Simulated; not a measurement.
# Magnetic order in a calculation of EuSnP

EuSnP in the tetragonal space group P4/nmm. Collinear spins, PBE+U. Arrows show the moments; their direction in space is only a way to draw them. Other atoms are drawn small. Thin lines mark a cell that repeats in the calculation.

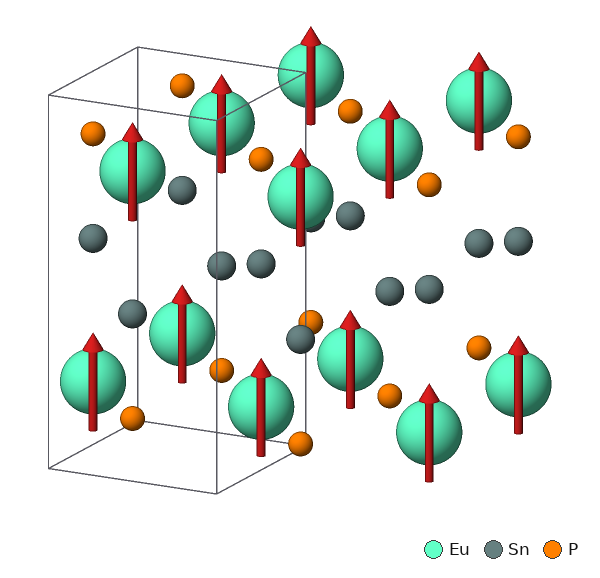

The Eu atoms carry 6.84 μB each, as the program attributes them to the atoms. All Eu moments point the same way: the order is ferromagnetic. One run doesn't tell whether another order has a lower energy.

Run time: 11 s on 4 threads of AMD EPYC 9R45 (Zen 5), shared host (SCF, PBE+U, spin-polarised, EuSnP, 6 atoms, k-mesh 8×8×4, cutoff 420 eV).
